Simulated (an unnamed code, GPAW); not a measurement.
## MgHg2P2 (model structure): convergence and level of theory in optics

Aim: to see which settings the spectrum of MgHg2P2 (model structure) depends on. The cell was made here by substitution or stacking, whether or not such a phase is known. It was built so: All Ca replaced by Mg and Cd replaced by Hg in the P-3m1 structure of CaCd2P2. The cell is first relaxed with the unnamed code.

Method: DFT, PBE, plane-wave PAW (GPAW data sets), scalar-relativistic, RPA, optical limit, in GPAW 26.7.0.

## (1) The structure

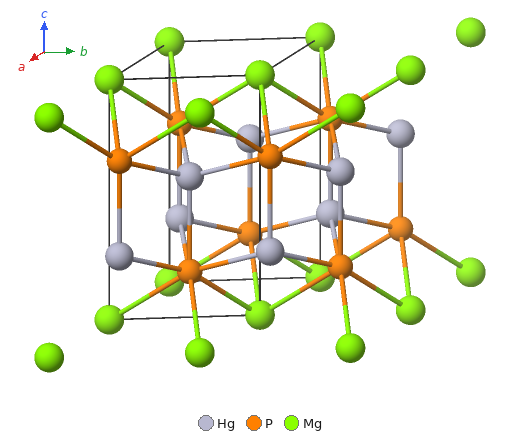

Start, viewed slightly off an axis; mercury light grey, phosphorus orange, magnesium green. 2×2×1 cells are drawn. Bonds to atoms that aren't drawn are left out. Some periodic images of atoms are drawn too.

## (2) Relaxation

The structure was built or cut out here, so it is relaxed before any spectrum is computed.

This step: DFT, PBE, plane-wave PAW, default files, scalar-relativistic, relaxation (unnamed code).

Contents of input.yaml:

```yaml
crystal:
  lattice:
    - [3.9420314187, 0.0, 0.0]
    - [-1.9710157094, 3.4138993511, 0.0]
    - [0.0, 0.0, 6.48034204]
  atoms:
    - { symbol: Hg, position: [0.6666666667, 0.3333333333, 0.3631] }
    - { symbol: Hg, position: [0.3333333333, 0.6666666667, 0.6369] }
    - { symbol: P, position: [0.6666666667, 0.3333333333, 0.7595] }
    - { symbol: P, position: [0.3333333333, 0.6666666667, 0.2405] }
    - { symbol: Mg, position: [0.0, 0.0, 0.0] }
kpoints:
  mp_grid: { grid: [7, 7, 4] }
scf:
  occupations: { method: fermi_dirac, width: 0.05 }
hamiltonian:
  xc: pbe
output:
  forces: true
  stress: true
relax:
  f_tol: 0.02
  max_steps: 50
  cell: {}
```

Run with:

```console
> dft run input.yaml --threads 1 --pin off --max-ram 4096MiB --backend cpu --events-out ev --progress --plain --runs-dir out
```

Numbers of over 12 decimals in the logs are rounded to 6 here.

The program printed:

```text
Engine: dft, aarch64-unknown-linux-gnu
Pseudopotentials: kind: paw
Pseudopotential: Hg, paw, valence charge 20, recommended cutoff 420 eV (normal), Hg.paw
Pseudopotential: P, paw, valence charge 5, recommended cutoff 420 eV (normal), P.paw
Pseudopotential: Mg, paw, valence charge 10, recommended cutoff 420 eV (normal), Mg.paw
Functional definition: PBE
  parameter kappa = 0.804
[...]
cell:  # Å, volume = 107.3360 Å³
    - [4.208047, 3.081558745087579e-11, 0]
    - [-2.104024, 3.644276, 0]
    - [0, 0, 6.999283]
  atoms:
    - { symbol: Hg, position: [0.666667, 0.333333, 0.357148] }
    - { symbol: Hg, position: [0.333333, 0.666667, 0.642852] }
    - { symbol: P, position: [0.666667, 0.333333, 0.791324] }
    - { symbol: P, position: [0.333333, 0.666667, 0.208676] }
    - { symbol: Mg, position: [0, 0, 0] }
[key lines of the parts left out:]
SCF converged after 6 iterations
Free energy (F): -31061.835330 eV
Fermi energy:    10.222366 eV
P = ⅓ Tr σ = 0.0016 GPa (0.016 kbar)
```

The job ended after 31 s (1 thread of Arm Neoverse V2, shared host; peak memory 0.41 GiB).

Step by step:

| step | energy less that of the first step (eV) | largest force component (eV/Å) | pressure (GPa) | volume (Å³) |
| --- | --- | --- | --- | --- |
| 1 | 0.0000 | 3.0712 | 27.89 | 87.21 |
| 2 | -1.6870 | 0.7273 | 6.61 | 99.83 |
| 3 | -1.8618 | 0.3550 | 1.70 | 105.49 |
| 4 | -1.8929 | 0.0610 | 0.22 | 106.91 |
| 5 | -1.8938 | 0.0016 | 0.00 | 107.11 |
| 6* | -1.9026 | 0.0009 | 0.12 | 107.11 |
| 7 | -1.9026 | 0.0025 | 0.00 | 107.34 |
| 8* | -1.9027 | 0.0025 | 0.00 | 107.34 |

Relaxation steps marked * repeat the geometry before them on a plane-wave basis chosen anew for their cell, so energy and pressure can jump there.

Forces are held to the 12 operations that the run works with; a distortion that breaks them can't arise in this run.

| conventional cell, symmetrised | before | after | change |
| --- | --- | --- | --- |
| a (Å) | 3.942 | 4.208 | +6.7 % |
| b (Å) | 3.942 | 4.208 | +6.7 % |
| c (Å) | 6.480 | 6.999 | +8.0 % |
| volume (Å³/atom) | 17.44 | 21.47 | +23.1 % |

The atoms that moved most (Å, as changes of fractional coordinates times the final cell):

| atom | dx | dy | dz | length |
| --- | --- | --- | --- | --- |
| P4 | 0.000 | 0.000 | -0.223 | 0.223 |
| P3 | 0.000 | 0.000 | 0.223 | 0.223 |
| Hg1 | 0.000 | 0.000 | -0.042 | 0.042 |
| Hg2 | 0.000 | 0.000 | 0.042 | 0.042 |

The relaxed structure:

```cif
data_structure
_symmetry_space_group_name_H-M 'P 1'
_symmetry_Int_Tables_number 1
_cell_length_a 4.2080
_cell_length_b 4.2080
_cell_length_c 6.9993
_cell_angle_alpha 90.000
_cell_angle_beta 90.000
_cell_angle_gamma 120.000
_cell_volume 107.34
loop_
_atom_site_label
_atom_site_type_symbol
_atom_site_fract_x
_atom_site_fract_y
_atom_site_fract_z
_atom_site_occupancy
Hg1 Hg 0.66667 0.33333 0.35715 1
Hg2 Hg 0.33333 0.66667 0.64285 1
P3 P 0.66667 0.33333 0.79132 1
P4 P 0.33333 0.66667 0.20868 1
Mg5 Mg 0.00000 0.00000 0.00000 1
```

The relaxation ends with a largest force component of 0.0025 eV/Å and a pressure of 0.00 GPa.

## (3) Ground state

First the ground state: is it a metal or has it a gap?

This step: DFT, PBE, plane-wave PAW (GPAW data sets), scalar-relativistic, ground state (GPAW 26.7.0).

Contents of gs.py:

```python
from ase import Atoms
from ase.dft.bandgap import bandgap
from gpaw import GPAW, PW, FermiDirac

atoms = Atoms(['Hg', 'Hg', 'P', 'P', 'Mg'],
              cell=[[4.208047152988, 0.000000000000, 0.000000000000],
                    [-2.104023576494, 3.644275734810, 0.000000000000],
                    [0.000000000000, 0.000000000000, 6.999282849800]],
              scaled_positions=[[0.666666666667, 0.333333333333, 0.357148372100],
                                [0.333333333333, 0.666666666667, 0.642851627900],
                                [0.666666666667, 0.333333333333, 0.791323552900],
                                [0.333333333333, 0.666666666667, 0.208676447100],
                                [0.000000000000, 0.000000000000, 0.000000000000]],
              pbc=[True, True, True])
atoms.calc = GPAW(mode=PW(500), xc='PBE', kpts={'size': (6, 6, 3), 'gamma': True},
                  occupations=FermiDirac(0.05), maxiter=150, txt='gs.txt')
print('energy (eV)', atoms.get_potential_energy())
print('Fermi level (eV)', atoms.calc.get_fermi_level())
print('valence electrons', atoms.calc.get_number_of_electrons())
print('gap (eV)', bandgap(atoms.calc, output=None)[0])
print('direct gap (eV)', bandgap(atoms.calc, direct=True, output=None)[0])
atoms.calc.write('gs.gpw')
```

Run with:

```console
> OMP_NUM_THREADS=1 python gs.py
```

The program printed:

```text
__  _  _
 | _ |_)|_||  |
 |__||  | ||/\| - 26.7.0

Versions:
  Python: 3.12.14
  ASE:    3.29.0
  Numpy:  2.5.5
  Scipy:  1.18.1
  Libxc:  7.0.0

Input parameters:
  mode=PW(ecut=500.0),
  kpts=MonkhorstPack(size=(6, 6, 3), gamma=True),
  maxiter=150,
  occupations=Occupations(name='fermi-dirac', width=0.05, fixmagmom=False),
  xc=XC(name='PBE')

Diagonalizing LCAO Hamiltonian
Converting LCAO to pw mode

         Hg  P
[...]
|          0 |       -70.549 |     2.000 |
|        ... |               |           |
|         19 |        -0.998 |     2.000 |
|         20 |        -0.593 |     2.000 |
[...]
|         34 |        10.669 |     0.000 |
|        ... |               |           |
|         37 |        14.685 |     0.000 |

No gap
No difference between direct/indirect transitions

--- standard output ---
energy (eV) -13.942977
Fermi level (eV) 5.971760
valence electrons 56.0
gap (eV) 0.0
direct gap (eV) 0.0
[key lines of the parts left out:]
Converged in 11 steps
Free energy:     -13.950448
dipole moment: (-3.025385, -5.240121, -10.064302)  # |e|*Ang
```

Numbers from this step:

```
energy       : -13.94 eV
Fermi energy : 5.972 eV
electrons    : 56
```

There are states at the Fermi level within the smearing, so the occupations stay smeared and the carriers get a Drude term.

## (4) Bands for the response

At the fixed density, many empty bands are solved on the mesh of the response, since the spectrum sums over them.

This step: DFT, PBE, plane-wave PAW (GPAW data sets), scalar-relativistic, bands at fixed density (GPAW 26.7.0).

Contents of nscf.py:

```python
from ase.dft.bandgap import bandgap
from gpaw import GPAW, FermiDirac

calc = GPAW('gs.gpw').fixed_density(kpts={'size': (9, 9, 5), 'gamma': True}, nbands=70, convergence={'bands': 64},
                                    occupations=FermiDirac(0.05), txt='nscf.txt')
print('gap (eV)', bandgap(calc, output=None)[0])
print('direct gap (eV)', bandgap(calc, direct=True, output=None)[0])
print('top band over the Fermi level (eV)', min(calc.get_eigenvalues(kpt=k)[63] for k in range(len(calc.get_ibz_k_points()))) - calc.get_fermi_level())
calc.write('full.gpw', mode='all')
```

Run with:

```console
> OMP_NUM_THREADS=1 python nscf.py
```

The program printed:

```text
Diagonalizing LCAO Hamiltonian
Converting LCAO to pw mode
convergence criteria:
- Maximum integral of absolute [eigenst]ate change: 4e-08 eV^2 / valence electron
maximum number of iterations: 150

SCF iterations
|iter     |      energy | eigst |  dens |
|iter:   1||             | +3.01 |       |
|iter:   2||             | +1.84 |       |
|iter:   3||             | +0.81 |       |
[...]
|iter:  23||             | -7.05 |       |
|iter:  24||             | -7.22 |       |
|iter:  25||             | -7.45c|       |
SCF steps: 25
  __  _  _
 | _ |_)|_||  |
 |__||  | ||/\| - 26.7.0

Versions:
  Python: 3.12.14
  ASE:    3.29.0
  Numpy:  2.5.5
  Scipy:  1.18.1
  Libxc:  7.0.0

Input parameters:
  mode=PW(ecut=500.0),
  convergence={'bands': 64},
  gpts=array([24, 24, 40]),
  kpts=MonkhorstPack(size=(9, 9, 5), gamma=True),
  maxiter=150,
  nbands=70,
  occupations=Occupations(name='fermi-dirac', width=0.05, fixmagmom=False),
  parallel={},
  xc=XC(name='PBE')

--- standard output ---
gap (eV) 0.0
direct gap (eV) 0.0
top band over the Fermi level (eV) 20.763248
```

## (5) Dielectric function, RPA

Transitions between filled and empty bands, summed over the zone, give the optical response, so mesh, band count and broadening shape it.

The induced potential is part of this response.

This step: DFT, PBE, plane-wave PAW (GPAW data sets), scalar-relativistic, RPA, optical limit (GPAW 26.7.0).

Contents of df.py:

```python
from gpaw.response.df import DielectricFunction

df = DielectricFunction('full.gpw', frequencies={'type': 'nonlinear', 'domega0': 0.03, 'omega2': 8},
                        ecut=60,
                        eta=0.2,
                        nbands=64,
                        rate=0.1,
                        txt='df.txt')
for direction in ['x', 'z']:
    df.get_dielectric_function(xc='RPA', direction=direction, filename=f'df_{direction}.csv')
```

Run with:

```console
> OMP_NUM_THREADS=1 python df.py
```

The program printed:

```text
Using integrator: PointIntegrator
NonLinearFrequencyDescriptor(from 0.000 to 100.485 eV, 541 points)
Nonperiodic BCs:  [False False False]
Using integrator: PointIntegrator
NonLinearFrequencyDescriptor(from 0.000 to 100.485 eV, 541 points)
Nonperiodic BCs:  [False False False]
Using integrator: PointIntegrator

Calculating chi0 body with:
    Ground state adapter containing:
    Number of spins: 1
    Number of kpoints: 405
    Number of irreducible kpoints: 50
    Number of completely occupied states: 24
    Number of partially occupied states: 29

[...]
Integral kind: spectral function wings

Calculating drude chi0 with:
    Number of frequency points:541
    Plasma frequency decay rate: 0.1 eV

    Ground state adapter containing:
    Number of spins: 1
    Number of kpoints: 405
    Number of irreducible kpoints: 50
    Number of completely occupied states: 24
    Number of partially occupied states: 29

Symmetries of q_c:
    Direct symmetries (Uq -> q): 12
    Indirect symmetries (TUq -> q): 0
In total 12 allowed symmetries.

50 groups of equivalent kpoints. 87.654321% reduction.

Integral kind: intraband
Plasma frequency:
[[1.33+0.j 0.  +0.j 0.  +0.j]
 [0.  -0.j 1.33+0.j 0.  -0.j]
 [0.  +0.j 0.  +0.j 2.11+0.j]]
```

The Im ε has structure finer than the step of the table below, so its rows give means over 2 eV, whole bins alone (the curve runs from 0.305 to 20.7 eV). Peaks (eV: height): E ∥ x 2.0: 19.3; E ∥ z 1.5: 24.7.

Sum at mesh points, not converged in k. Im ε against photon energy; means over each step:

| photon energy (eV) | E ∥ x | E ∥ z |
| --- | --- | --- |
| 2 | 15.4 | 18.4 |
| 4 | 10.9 | 8.93 |
| 6 | 5.22 | 5.34 |
| 8 | 2.47 | 2.49 |
| 10 | 1.46 | 1.25 |
| 12 | 0.823 | 0.826 |
| 14 | 0.621 | 0.710 |
| 16 | 0.472 | 0.530 |
| 18 | 0.402 | 0.415 |

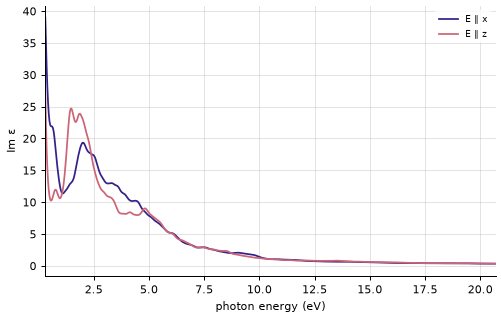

Im ε against photon energy.

## (6) ALDA kernel

ALDA on top of RPA lets exchange and correlation respond too.

This step: DFT, PBE, plane-wave PAW (GPAW data sets), scalar-relativistic, linear-response TDDFT with the ALDA kernel, optical limit (GPAW 26.7.0).

df.py, as its differences from that of step 5:

```diff
@@ -9,2 +9,2 @@
 for direction in ['x', 'z']:
-    df.get_dielectric_function(xc='RPA', direction=direction, filename=f'df_{direction}.csv')
+    df.get_dielectric_function(xc='ALDA', direction=direction, filename=f'df_{direction}.csv')
```

Run with:

```console
> OMP_NUM_THREADS=1 python df.py
```

The program printed:

```text
Using integrator: PointIntegrator
NonLinearFrequencyDescriptor(from 0.000 to 100.485 eV, 541 points)
Nonperiodic BCs:  [False False False]
Using integrator: PointIntegrator
NonLinearFrequencyDescriptor(from 0.000 to 100.485 eV, 541 points)
Nonperiodic BCs:  [False False False]
Using integrator: PointIntegrator

Calculating chi0 body with:
    Ground state adapter containing:
    Number of spins: 1
    Number of kpoints: 405
    Number of irreducible kpoints: 50
    Number of completely occupied states: 24
    Number of partially occupied states: 29

[...]
Integral kind: spectral function wings

Calculating drude chi0 with:
    Number of frequency points:541
    Plasma frequency decay rate: 0.1 eV

    Ground state adapter containing:
    Number of spins: 1
    Number of kpoints: 405
    Number of irreducible kpoints: 50
    Number of completely occupied states: 24
    Number of partially occupied states: 29

Symmetries of q_c:
    Direct symmetries (Uq -> q): 12
    Indirect symmetries (TUq -> q): 0
In total 12 allowed symmetries.

50 groups of equivalent kpoints. 87.654321% reduction.

Integral kind: intraband
Plasma frequency:
[[1.33+0.j 0.  +0.j 0.  +0.j]
 [0.  -0.j 1.33+0.j 0.  -0.j]
 [0.  +0.j 0.  +0.j 2.11+0.j]]
```

The runs together, line E ∥ x. The Im ε, E ∥ x by photon energy; read off at these points:

| photon energy (eV) | base run | ALDA kernel |
| --- | --- | --- |
| 1 | 12.0 | 12.3 |
| 2 | 19.3 | 20.6 |
| 3 | 13.2 | 13.5 |
| 4 | 10.8 | 11.1 |
| 5 | 7.86 | 7.97 |
| 6 | 5.16 | 5.18 |
| 7 | 3.15 | 3.17 |
| 8 | 2.46 | 2.48 |
| 9 | 2.05 | 2.10 |
| 10 | 1.40 | 1.32 |
| 11 | 0.994 | 0.988 |
| 12 | 0.801 | 0.800 |
| 13 | 0.664 | 0.673 |
| 14 | 0.638 | 0.645 |
| 15 | 0.569 | 0.573 |
| 16 | 0.452 | 0.453 |
| 17 | 0.427 | 0.427 |
| 18 | 0.400 | 0.401 |
| 19 | 0.393 | 0.397 |
| 20 | 0.344 | 0.341 |

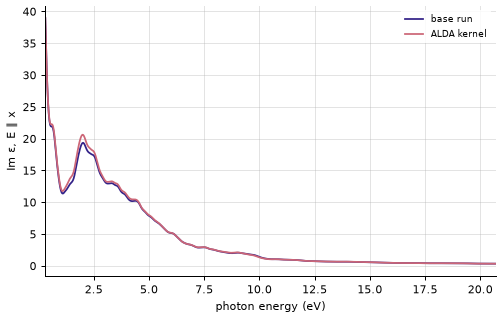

Im ε, E ∥ x against photon energy.

The Im ε, E ∥ x (base run) has a distinct peak at 2.02 eV. 

## (7) Outcome

What this shows: The carriers' damping of 0.1 eV is typed, not computed; it shapes the response at the lowest energies. Spin-orbit coupling is left out although heavy atoms are present. The curves end at 21 eV, about where the summed bands run out. The cell grew by 23 % in the relaxation, which can come from the guessed start or, where layers or molecules are weakly bound, from the missing dispersion term; a larger cell lowers ε. In this version of GPAW the matrix elements of the optical limit are incomplete, which can lower ε − 1 by up to a tenth where first-row anions or d states rule, and shift it by more in d metals. GPAW's carrier term has the form −ωp²/(ω + i·rate)², which damps like twice the rate and fails at low energy, so the curves leave the lowest energies out. In the base run the sum runs over mesh points 0.19 Å⁻¹ apart with no interpolation, so peaks are partly noise of the mesh, and the Drude plasma energy, a sum over the Fermi surface, isn't converged.

[Machine, clock and banner lines and Python warnings are left out of the logs.]

[Logs are printed without paths, hosts, clocks, repeated set-up lines and the standing remarks that a program may print on its own settings, such as how far it seeks lower states.]

[Hosts, paths, dates, database ids (printed as entryN), source tags and the programs' standing remarks are cut or masked in the printed files.]
